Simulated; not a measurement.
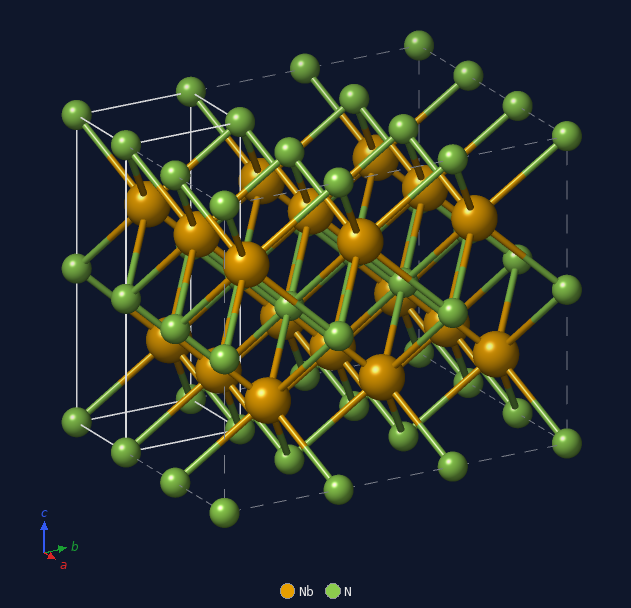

Figure: ball-and-stick view slightly off an axis. The conventional unit cell (solid box) is repeated to 3×3×1 cells. Cell: a = 3.040 Å, b = 3.040 Å, c = 5.674 Å, α = 90.00°, β = 90.00°, γ = 120.00°.

- Formula: NbN.
- The structure has P6_3/mmc (No. 194) symmetry and a primitive hexagonal lattice.
- The structure type is anti-NiAs type.
- The cell comprises 2 formula units: 2 Nb, 2 N.
- Nb is surrounded by six N in a trigonal prismatic arrangement at about 2.3 Å. Around each N lie six Nb in a distorted octahedral arrangement at about 2.3 Å. Not all metal-metal contacts are counted.
- The bonds build a three-dimensional framework.

The initial geometry was a structure as deposited in the Crystallography Open Database. The cell was then strained or its atoms displaced on purpose. It went into a calculation with the program.

At this level of theory the cell isn't at rest (stretched, at -24 GPa), so its distances can differ from those at equilibrium, the more so the softer the solid.

Time and hardware: the PBEsol single point behind this (4 atoms in its input) took 20 s on one thread (processor not recorded). The command was `dft run input.yaml --threads 1 --pin off --max-ram 1331MiB --backend cpu --events-out ev --progress --plain --runs-dir out`. The program was a development build.
